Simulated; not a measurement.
# Bands by layer and vacuum level of monolayer T-PtSe2, part 4 of 4

How far below the vacuum do the levels of monolayer T-PtSe2 lie, and where along the normal do they sit?

From the literature, measured:
- Core-level shift, Se 3d shift between 1H and 1T PtSe2 (magnitude; sign not stated in text): 0.4 eV (in-situ synchrotron XPS; 1T monolayer on Pt(111) annealed at 400 C to the 1H/1T pattern; Mixed 1H/1T film with Se loss on Pt(111); new peaks assigned to 1H by analogy with MoTe2; sign of shift not stated.). “Intrinsically patterned two-dimensional materials for selective adsorption of molecules and nanoclusters”, 2020, arxiv:2004.02433.
- Band energy, conduction band minimum above the Fermi level, 1 ML: 0.24 eV (scanning tunnelling spectroscopy; MBE-grown monolayer islands on bilayer graphene; relative to Fermi level, set by substrate work function and charge transfer from graphene; average over islands). “Atomic-layer controlled THz Spintronic emission from Epitaxially grown Two dimensional PtSe2/ferromagnet heterostructures”, 2023, arxiv:2305.06895.
- Band energy, valence band maximum of the first layer, energy below the Fermi level: 1.47 eV (scanning tunnelling spectroscopy; MBE-grown first layer on HOPG; 77 K; Relative to the Fermi level, which depends on substrate and doping; not an intrinsic band energy). “Precise Layer-Dependent Electronic Structure of MBE-Grown PtSe2”, 2021, arxiv:2105.03334.

DFT, PBE, plane-wave PAW, default files, scalar-relativistic (the session's first sound run).

So far, gap on the k-mesh (eV): step 3 (relaxing the atoms) 1.66; step 4 (bands by layer) 1.40.

### 5. With spin–orbit coupling

This step: DFT, PBE, plane-wave PAW, default files, with spin-orbit coupling.

Spin–orbit coupling splits and shifts levels of heavy atoms, so the bands are solved again with spinors.

Input file input.yaml:

```yaml
crystal:
  lattice:
    - [3.7240000002, 0.0, 0.0]
    - [-1.8620000001, 3.2250786038, 0.0]
    - [0.0, 0.0, 17.531]
  atoms:
    - { symbol: Se, position: [0.3333333333, 0.6666666667, 0.5748669737] }
    - { symbol: Pt, position: [0.0, 0.0, 0.5] }
    - { symbol: Se, position: [0.6666666667, 0.3333333333, 0.4251330263] }
kpoints:
  mp_grid: { grid: [12, 12, 1] }
  band_path:
    path:
      - [0.3333333333333, 0.3333333333333, 0.0]
      - [0.0, 0.0, 0.0]
      - [0.5, 0.0, 0.0]
      - [0.3333333333333, 0.3333333333333, 0.0]
    npoints: 20
scf:
  occupations: { method: fermi_dirac, width: 0.02 }
  n_extra_bands: 16
hamiltonian:
  xc: pbe
  pseudopotentials: { kind: paw_fr }
output:
  forces: true
  write_potential: true
  volumetric_format: []
  fatbands: true
magnetization:
  noncollinear: true
  spin_orbit: true
```

Launch:

```console
dft run input.yaml --threads 2 --pin off --max-ram 4096MiB --backend cpu --events-out ev --progress --plain --runs-dir out
```

Numbers of over 12 decimals in the logs are rounded to 6 here.

The program printed:

```text
[...]
non-collinear run that drives no moment, with spin-orbit: no starting moment large enough to seed its density (crystal.atoms[].spin), no starting occupations that ask for one, no magnetisation constraint and no magnetic field, so the semilocal B_xc is pinned to zero
Crystal: 3 atoms, lattice volume = 210.551 Å³
Basis set: ecut = 420 eV, 4127 PW (Γ), exchange–correlation on 50×50×240 points (8 copies of the dense FFT grid, shifted against one another)
Bands: 66, of which v1, the nominal top of the filled ones, is band 50 counted from 1 (49 counted from 0)
Symmetry: 12 space group operations + 12 with time reversal
[...]
k-points: 19 of 144
Projection manifold: j_resolved (fully-relativistic pseudo-atomic orbitals)
[...]
SCF iter   1: F=—  HF=-23498.123183 eV  |F-HF|=—  |Δ(HF+E_count)|=         —  Δρ=4.55e-2  dr2=4.64e0  dr2_m=0.00e0 (ungated)  ethr=3.10e-3  |M|=0.00e0 ∫|m|=0.00e0 μB  |m|>n=0.0e0 m-floor=0.0e0 τ_xc=0.0e0  β_m=0.30  ⟨swp⟩=10.2  Hψ=3399  notcnv=0  defer=46
[...]
spin=Noncollinear: Resta preconditioning applied to the charge; magnetization (m_x, m_y, m_z) channels mix plain (no charge-response kernel on spin).
SCF iter   2: F=—  HF=-23497.341730 eV  |F-HF|=—  |Δ(HF+E_count)|=   7.81e-1  Δρ=1.74e-2  dr2=2.98e-1  dr2_m=0.00e0 (ungated)  ethr=3.10e-3  |M|=0.00e0 ∫|m|=0.00e0 μB  |m|>n=0.0e0 m-floor=0.0e0 τ_xc=0.0e0  β_m=0.30  ⟨swp⟩=2.8  Hψ=953  notcnv=0  defer=228
[...]
SCF iter   9: F=-23497.295458 eV  HF=-23497.295458 eV  |F-HF|=7.09e-9  |Δ(HF+E_count)|=   3.20e-8  Δρ=1.67e-6  dr2=4.28e-9  dr2_m=0.00e0 (ungated)  ethr=2.00e-10  |M|=0.00e0 ∫|m|=0.00e0 μB  |m|>n=0.0e0 m-floor=0.0e0 τ_xc=0.0e0  ⟨swp⟩=22.4  Hψ=5801  notcnv=0
SCF 1 converged in 9 iterations: F = -23497.295458 eV  dr2 = 4.28e-9
[...]
SCF converged after 9 iterations
Magnetization: |M| = 0.0000 μB,  M = (+0.0000, +0.0000, +0.0000) μB
Absolute magnetization: 0.0000 μB (∫|m|)
  site 0: m = (+0.0000, +0.0000, +0.0000) μB, |m| = 0.0000 μB  (R = 1.04 Å)
  site 1: m = (+0.0000, +0.0000, +0.0000) μB, |m| = 0.0000 μB  (R = 1.04 Å)
  site 2: m = (+0.0000, +0.0000, +0.0000) μB, |m| = 0.0000 μB  (R = 1.04 Å)
Free energy (F): -23497.295458 eV
[...]
Internal energy: -23497.295458 eV  (E = F + TS)
E sigma→0 (E₀):  -23497.295458 eV
Fermi energy:    0.281959 eV
[...]
--- Forces (eV/Å), atoms counted from 1 ---
  atom   1  Se     0.00000000     0.00000000     0.12156365
  atom   2  Pt     0.00000000     0.00000000     0.00000000
  atom   3  Se    -0.00000000    -0.00000000    -0.12156365
  max |Σ_I F_I| component: 2.78e-17 eV/Å
--- Band table (eV; the first three rows and the last of 19) ---
  k-point 0: bands = [... 46 lower, -0.6786, -0.6786, -0.3202, -0.3202, 2.4319, 2.4319, 2.4856, 2.4856, ... 12 higher]
  k-point 1: bands = [... 46 lower, -0.6661, -0.6661, -0.3532, -0.3532, 1.9594, 1.9594, 2.3479, 2.3479, ... 12 higher]
  k-point 2: bands = [... 46 lower, -0.6345, -0.6345, -0.4464, -0.4464, 1.1497, 1.1497, 2.1418, 2.1418, ... 12 higher]
  k-point 18: bands = [... 46 lower, -1.5398, -1.5398, -1.3677, -1.3677, 1.2983, 1.2983, 1.3070, 1.3070, ... 12 higher]
```

It took 2.5 min on 2 threads of Arm Neoverse V1, shared host; peak memory 1.2 GiB; 5 min of CPU time.

Numbers from this step:

```
free energy                                                         : -23497.2955 eV
Fermi energy                                                        : 0.2820 eV
gap on the k-mesh                                                   : 1.224 eV
gap on the path                                                     : 1.202 eV
least direct gap on the path                                        : 1.417 eV
valence top on path                                                 : 0 eV
ionisation potential, upper face                                    : 5.495 eV
upper vacuum level less the lowest empty level (Kohn–Sham affinity) : 4.293 eV
ionisation potential, lower face                                    : 5.495 eV
```

The electronic bands at the labelled points (eV, zero at the valence-band maximum; v1 is the highest filled band, c1 the lowest empty one):

```
point     v4     v3     v2     v1    c1    c2    c3    c4
    K  -1.22  -1.22  -1.05  -1.05  1.62  1.62  1.63  1.63
    Γ  -0.36  -0.36   0.00   0.00  2.75  2.75  2.81  2.81
    M  -1.86  -1.86  -1.53  -1.53  2.23  2.23  2.53  2.53
    K  -1.22  -1.22  -1.05  -1.05  1.62  1.62  1.63  1.63
```

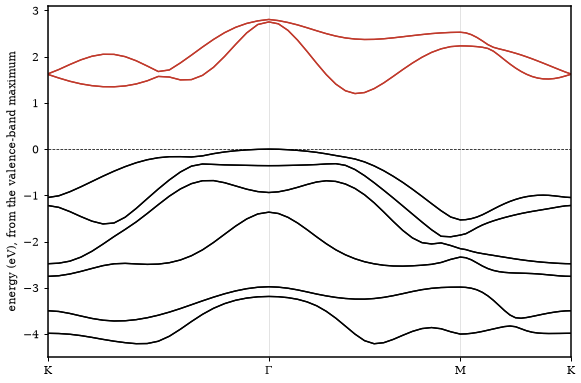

Electronic bands along the path; lines of filled and empty bands in two colours.

Side by side:

```csv
quantity,this run,base run,difference
"ionisation potential, upper face (eV)",5.495,5.6929,-0.198
upper vacuum level less the lowest empty level (Kohn–Sham affinity) (eV),4.293,4.3089,-0.0159
gap on the path (eV),1.2025,1.384,-0.181
gap on the k-mesh (eV),1.2244,1.4022,-0.178
```

One result that differs is the gap on the path, 1.20 eV against 1.38 eV.

### 6. With LDA

This step: DFT, LDA, plane-wave PAW, default files, scalar-relativistic.

The run is repeated with LDA on the same cell, to see how much the levels hang on the functional.

Input file input.yaml:

```yaml
crystal:
  lattice:
    - [3.7240000002, 0.0, 0.0]
    - [-1.8620000001, 3.2250786038, 0.0]
    - [0.0, 0.0, 17.531]
  atoms:
    - { symbol: Se, position: [0.3333333333, 0.6666666667, 0.5748669737] }
    - { symbol: Pt, position: [0.0, 0.0, 0.5] }
    - { symbol: Se, position: [0.6666666667, 0.3333333333, 0.4251330263] }
kpoints:
  mp_grid: { grid: [12, 12, 1] }
scf:
  occupations: { method: fermi_dirac, width: 0.02 }
  n_extra_bands: 8
hamiltonian:
  xc: lda
  pseudopotentials: { kind: paw }
output:
  forces: true
  write_potential: true
  volumetric_format: []
  eigenstates:
    kpoints:
      - [0.33333333, 0.33333333, 0.0]
      - [0.31666667, 0.31666667, 0.0]
      - [0.3, 0.3, 0.0]
      - [0.28333333, 0.28333333, 0.0]
      - [0.26666667, 0.26666667, 0.0]
      - [0.25, 0.25, 0.0]
      # [... 40 more points ...]
      - [0.36666667, 0.26666667, 0.0]
      - [0.35, 0.3, 0.0]
    e_range: [-8.0, 6.0]
    unfold:
      supercell_matrix: [[1, 0, 0], [0, 1, 0], [0, 0, 1]]
      layers:
        axis: 3
        edges: [0.199646, 0.399293, 0.413553, 0.586447, 0.600707, 0.800354]
```

The program printed:

```text
[...]
Crystal: 3 atoms, lattice volume = 210.551 Å³
Basis set: ecut = 420 eV, 4127 PW (Γ)
Bands: 33, of which v1, the nominal top of the filled ones, is band 25 counted from 1 (24 counted from 0)
Symmetry: 12 space group operations
[...]
k-points: 19 of 144
[...]
SCF iter   1: F=—  HF=-23012.455411 eV  |F-HF|=—  |Δ(HF+E_count)|=         —  Δρ=2.82e-3  dr2=7.72e-3  ethr=1.77e-3  ⟨swp⟩=8.3  Hψ=3011  notcnv=0
[...]
SCF iter   7: F=-23012.452990 eV  HF=-23012.452990 eV  |F-HF|=8.61e-9  |Δ(HF+E_count)|=   8.17e-8  Δρ=2.39e-6  dr2=1.58e-8  ethr=2.00e-10  ⟨swp⟩=17.8  Hψ=4624  notcnv=0
SCF 1 converged in 7 iterations: F = -23012.452990 eV  dr2 = 1.58e-8
[...]
SCF converged after 7 iterations
Free energy (F): -23012.452990 eV
[...]
Internal energy: -23012.452990 eV  (E = F + TS)
E sigma→0 (E₀):  -23012.452990 eV
Fermi energy:    -0.110257 eV
[...]
--- Forces (eV/Å), atoms counted from 1 ---
  atom   1  Se     0.00000000     0.00000000    -0.60099483
  atom   2  Pt     0.00000000     0.00000000     0.00000000
  atom   3  Se     0.00000000    -0.00000000     0.60099483
  max |Σ_I F_I| component: 2.31e-18 eV/Å
--- Band table (eV; the first three rows and the last of 19) ---
  k-point 0: bands = [... 21 lower, -2.0205, -1.4196, -0.7840, -0.7840, 2.1781, 2.1781, 3.6825, 4.5395, ... 4 higher]
  k-point 1: bands = [... 21 lower, -2.2761, -1.2841, -0.8317, -0.7798, 1.6657, 2.0632, 3.9797, 4.8091, ... 4 higher]
  k-point 2: bands = [... 21 lower, -2.7375, -1.0204, -0.9507, -0.8504, 0.8142, 1.8559, 4.6045, 5.1126, ... 4 higher]
  k-point 18: bands = [... 21 lower, -3.2764, -3.0420, -1.7281, -1.7281, 0.9737, 0.9737, 5.2408, 7.3207, ... 4 higher]
```

It took 8.9 s on 2 threads; peak memory 0.47 GiB; 18 s of CPU time.

Numbers from this step:

```yaml
free_energy: -23012.4530 eV
fermi_energy: -0.1103 eV
gap_on_the_k_mesh: 1.329 eV
ionisation_potential_upper_face: 5.926 eV
upper_vacuum_level_less_the_lowest_empty_level_kohn_sham_affinity: 4.618 eV
ionisation_potential_lower_face: 5.926 eV
gap_on_the_path: 1.308 eV
```

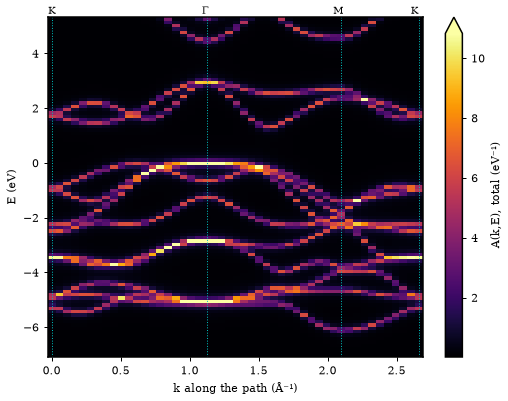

A(k,E), total over k along the path and E. Zero: valence-band maximum.

Peaks of A(k,E) at the labelled points: for each region the eleven nearest the zero at most, each over 6 % of that point's highest, and the highest may be left out; weight and spread sum the levels within three half widths or 0.3 eV, so near peaks share levels. Peaks of the spectral function, the first 40 of 70 rows:

```csv
point,weight on,E (eV),A (1/eV),weight near the peak,rms spread of levels (eV)
K,total,-5.29,6.52,1,0
K,total,-4.89,12.37,2,0
K,total,-3.45,12.52,2,0
K,total,-2.49,6.62,2,0.117
K,total,-2.27,6.545,2,0.117
K,total,-0.95,12.74,2,0
K,total,1.75,12.66,2,0
K,top,-5.29,0.318,0.049,0
K,top,-4.89,0.473,0.076,0
K,top,-3.45,1.276,0.204,0
K,top,-2.27,0.663,0.112,0.051
K,top,-0.95,1.137,0.178,0
K,top,1.75,1.648,0.26,0
K,middle,-5.29,5.305,0.812,0
K,middle,-4.89,10.61,1.716,0
K,middle,-3.45,9.324,1.488,0
K,middle,-2.49,6.353,1.612,0.115
K,middle,-2.27,4.268,1.612,0.115
K,middle,-0.95,9.938,1.561,0
K,middle,1.75,8.402,1.327,0
Γ,total,-5.09,18.94,3,0.005
Γ,total,-2.83,12.75,2,0
Γ,total,-1.25,6.216,1,0
Γ,total,-0.63,6.287,1,0
Γ,total,-0.01,12.6,2,0
Γ,total,2.95,12.41,2,0
Γ,total,4.47,6.292,1,0
Γ,top,-5.09,1.065,0.169,0.004
Γ,top,-1.25,0.671,0.107,0
Γ,top,-0.63,1.496,0.241,0
Γ,top,-0.01,1.034,0.163,0
Γ,top,2.95,1.164,0.187,0
Γ,top,4.47,1.839,0.294,0
Γ,middle,-5.09,15.94,2.525,0.004
Γ,middle,-2.83,12.58,1.974,0
Γ,middle,-1.25,4.589,0.74,0
Γ,middle,-0.63,3.015,0.474,0
Γ,middle,-0.01,8.757,1.391,0
Γ,middle,2.95,8.468,1.366,0
Γ,middle,4.47,2.035,0.322,0
```

From the valence-band maximum. Planar mean, electrostatic potential against z:

| z (Å) | planar mean, electrostatic potential (eV) |
| --- | --- |
| 0 | 5.93 |
| 1 | 5.93 |
| 2 | 5.93 |
| 3 | 5.93 |
| 4 | 5.92 |
| 5 | 5.89 |
| 6 | 5.31 |
| 7 | -1.34 |
| 8 | -6.19 |
| 9 | -11.2 |
| 10 | -2.98 |
| 11 | 2.86 |
| 12 | 5.77 |
| 13 | 5.92 |
| 14 | 5.93 |
| 15 | 5.93 |
| 16 | 5.93 |
| 17 | 5.93 |

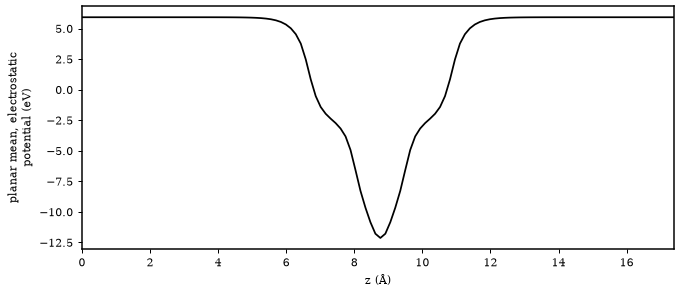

Planar mean, electrostatic potential against z.

Levels are drawn here with a half width of 0.05 eV, so heights of A(k,E) don't compare between steps with other widths.

The two runs compared:

| quantity | this run | base run | difference |
| --- | --- | --- | --- |
| ionisation potential, upper face (eV) | 5.9263 | 5.6929 | 0.233 |
| upper vacuum level less the lowest empty level (Kohn–Sham affinity) (eV) | 4.6183 | 4.3089 | 0.309 |
| gap on the path (eV) | 1.308 | 1.384 | -0.0760 |
| gap on the k-mesh (eV) | 1.3294 | 1.4022 | -0.0728 |

One result that differs is the upper vacuum level less the lowest empty level (Kohn–Sham affinity), 4.62 eV against 4.31 eV.

### 7. Maps in the surface zone

This step: DFT, PBE, plane-wave PAW, default files, scalar-relativistic.

Analysers record intensity over the zone at fixed energy, so the same weights are taken on a square grid of wave vectors.

input.yaml, the sections that differ from step 6:

```yaml
hamiltonian:
  xc: pbe
  pseudopotentials: { kind: paw }
output:
  forces: true
  write_potential: true
  volumetric_format: []
  eigenstates:
    kpoints:
      - [0.2840268, -0.2620644, 0.0]
      - [0.3735235, -0.3068127, 0.0]
      - [0.4630201, -0.351561, 0.0]
      - [-0.4474832, -0.3963093, 0.0]
      - [-0.3579866, -0.4410577, 0.0]
      - [-0.2684899, -0.485806, 0.0]
      # [... 73 more points ...]
      - [-0.0894966, 0.0447483, 0.0]
      - [0.0, 0.0, 0.0]
    e_range: [-3.0, 1.5]
    unfold:
      supercell_matrix: [[1, 0, 0], [0, 1, 0], [0, 0, 1]]
      layers:
        axis: 3
        edges: [0.199646, 0.399293, 0.413553, 0.586447, 0.600707, 0.800354]
# crystal, kpoints, scf: as in step 6
```

The program printed:

```text
[...]
Crystal: 3 atoms, lattice volume = 210.551 Å³
Basis set: ecut = 420 eV, 4127 PW (Γ), exchange–correlation on 50×50×240 points (8 copies of the dense FFT grid, shifted against one another)
Bands: 33, of which v1, the nominal top of the filled ones, is band 25 counted from 1 (24 counted from 0)
Symmetry: 12 space group operations
[...]
k-points: 19 of 144
[...]
SCF iter   1: F=—  HF=-23462.356594 eV  |F-HF|=—  |Δ(HF+E_count)|=         —  Δρ=1.74e-3  dr2=6.78e-3  ethr=1.77e-3  ⟨swp⟩=8.2  Hψ=2966  notcnv=0  defer=1
[...]
SCF iter   7: F=-23462.356059 eV  HF=-23462.356059 eV  |F-HF|=4.24e-9  |Δ(HF+E_count)|=   4.66e-8  Δρ=1.60e-6  dr2=7.38e-9  ethr=2.00e-10  ⟨swp⟩=18.1  Hψ=4956  notcnv=0
SCF 1 converged in 7 iterations: F = -23462.356059 eV  dr2 = 7.38e-9
[...]
SCF converged after 7 iterations
Free energy (F): -23462.356059 eV
[...]
Internal energy: -23462.356059 eV  (E = F + TS)
E sigma→0 (E₀):  -23462.356059 eV
Fermi energy:    0.178549 eV
[...]
--- Forces (eV/Å), atoms counted from 1 ---
  atom   1  Se    -0.00000000     0.00000000     0.10331608
  atom   2  Pt     0.00000000     0.00000000     0.00000000
  atom   3  Se    -0.00000000    -0.00000000    -0.10331608
  max |Σ_I F_I| component: 2.78e-17 eV/Å
--- Band table (eV; the first three rows and the last of 19) ---
  k-point 0: bands = [... 21 lower, -1.7661, -1.1366, -0.5304, -0.5304, 2.4523, 2.4523, 3.9928, 4.7609, ... 4 higher]
  k-point 1: bands = [... 21 lower, -2.0157, -1.0058, -0.5774, -0.5273, 1.9580, 2.3392, 4.2476, 4.9069, ... 4 higher]
  k-point 2: bands = [... 21 lower, -2.4726, -0.7576, -0.6998, -0.6001, 1.1327, 2.1352, 4.7822, 5.1903, ... 4 higher]
  k-point 18: bands = [... 21 lower, -3.0381, -2.7665, -1.4902, -1.4902, 1.2813, 1.2813, 5.5774, 7.6312, ... 4 higher]
```

Elapsed: 13 s, on 2 threads; peak memory 0.57 GiB.

This step gave:

| Property | Result |
| --- | --- |
| free energy | -23462.3561 eV |
| Fermi energy | 0.1785 eV |
| gap on the k-mesh | 1.402 eV |
| ionisation potential, upper face | 5.693 eV |
| upper vacuum level less the lowest empty level (Kohn–Sham affinity) | 4.291 eV |
| ionisation potential, lower face | 5.693 eV |

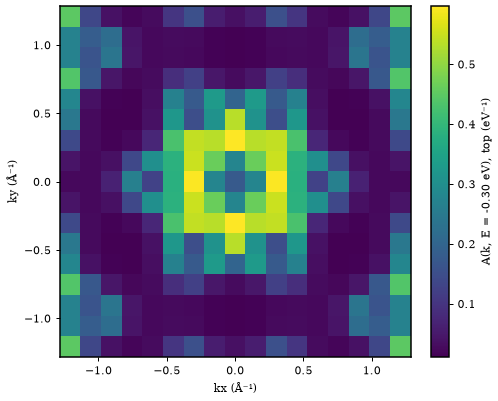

A(k, E = -0.30 eV), top over kx and ky. Zero: valence-band maximum; centre [0, 0, 0]; axes [1, 0, 0], [0, 1, 0].

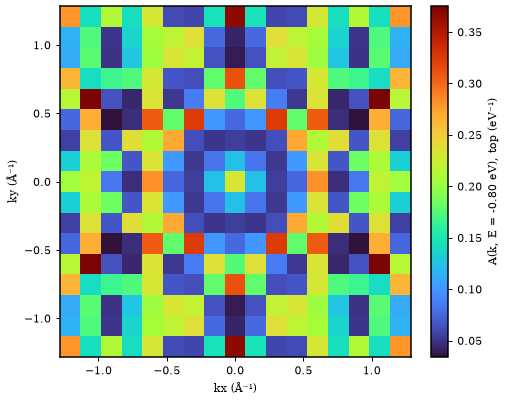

A(k, E = -0.80 eV), top over kx and ky. Zero: valence-band maximum; centre [0, 0, 0]; axes [1, 0, 0], [0, 1, 0].

Levels are drawn here with a half width of 0.15 eV, so heights of A(k,E) don't compare between steps with other widths.

In the map at -0.30 eV the intensity peaks 0.30 Å⁻¹ from the map's centre (the map runs past the first zone), and 33 % of the points pass 30 % of that peak; the grid step of 0.15 Å⁻¹ is coarse against sharp contours.

### 8. What came out

- ionisation potential: 5.69 eV
- electron affinity (Kohn–Sham): 4.31 eV

In words: The valence top of monolayer T-PtSe2 lies 5.69 eV below the vacuum and the lowest empty level 4.31 eV without spin–orbit coupling (5.50 and 4.29 eV with it). The gap on the path is indirect, from a point between K and Γ to a point between Γ and M; with spin–orbit coupling it is indirect, from Γ to a point between Γ and M, 1.20 eV. At 1486.7 eV the valence spectrum has its highest listed peaks within 13 eV at 1.2 eV (Pt 5d), 2.2 eV (Pt 5d), 3.5 eV (Pt 5d), 4.8 eV (Pt 5d) and 12.3 eV (Se 4s). The shell named is the one with most of the intensity, cross sections included, not always the one with most states there. With spin-orbit coupling on, the ionisation potential moves from 5.69 to 5.50 eV. With LDA, the ionisation potential moves from 5.69 to 5.93 eV. No difference from the measured values is worked out, since they weren't matched one to one with these outputs. The in-plane lattice is the parent's, not this functional's own, and band edges are sensitive to such strain. Where the k-mesh misses a band edge that the path finds, ionisation potential and affinity are moved to the path's edges (steps: bands, soc and lda). The affinity uses the Kohn–Sham gap, which is too small, so the true affinity is lower and the true ionisation potential usually higher.

[Logs are printed without paths, hosts, clocks, repeated set-up lines and the standing remarks that a program may print on its own settings, such as how far it seeks lower states.]

[Hosts, paths, dates, database ids (printed as entryN), source tags and the programs' standing remarks are cut or masked in the printed files.]

[Maps of the electrostatic potential energy from the program leave out the sawtooth potential of an applied field or a dipole correction, so their vacuum need not be flat; work functions include it.]
